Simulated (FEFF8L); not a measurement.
# MnS₂: extended fine structure at the Mn K edge

Hauerite (MnS₂) in the cubic space group Pa3̄, a = 6.097 Å. The EXAFS of the Mn atoms was computed with FEFF from the structure: scattering paths within 5.4 Å, amplitude factor 0.9. Left: the oscillations, weighted by k². Right: the size of their Fourier transform over k from 3 to 14.5 1/Å. Ticks at the foot mark the neighbours' distances.

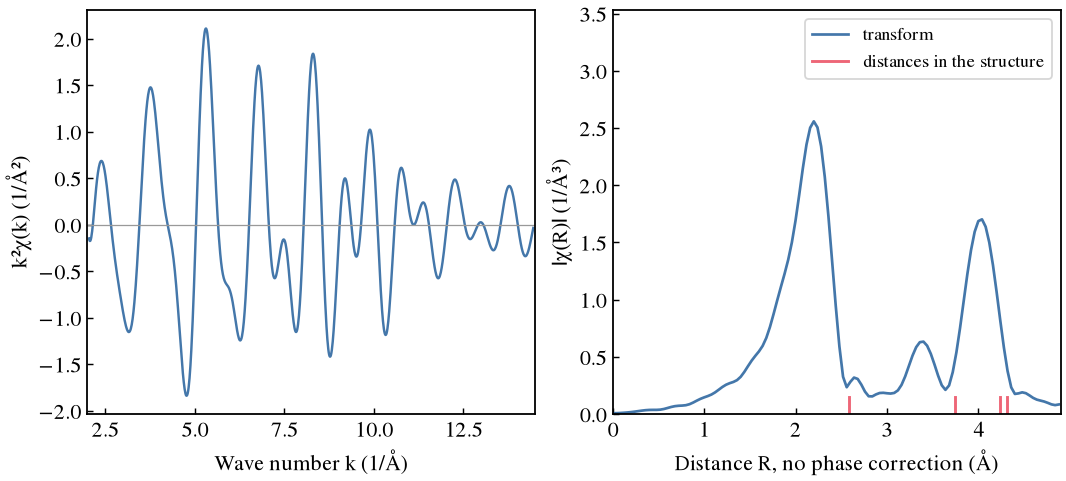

The transform's highest peak stands at 2.20 Å, 0.39 Å short of the nearest shell (six S at 2.59 Å): without a phase correction peaks appear at too small a distance. Farther out follow six S at 3.75 Å, two S at 4.24 Å and 12 Mn at 4.31 Å. The curves are for 150 K; the thermal damping follows a Debye model with 430 K, an assumed value. As all pairs share one Debye temperature, stiff bonds come out too soft and soft ones too stiff.

Cost of the run (FEFF8L, EXAFS paths, MnS2, core hole full): 13 s of wall time on 1 thread of Arm Neoverse V2, shared host.
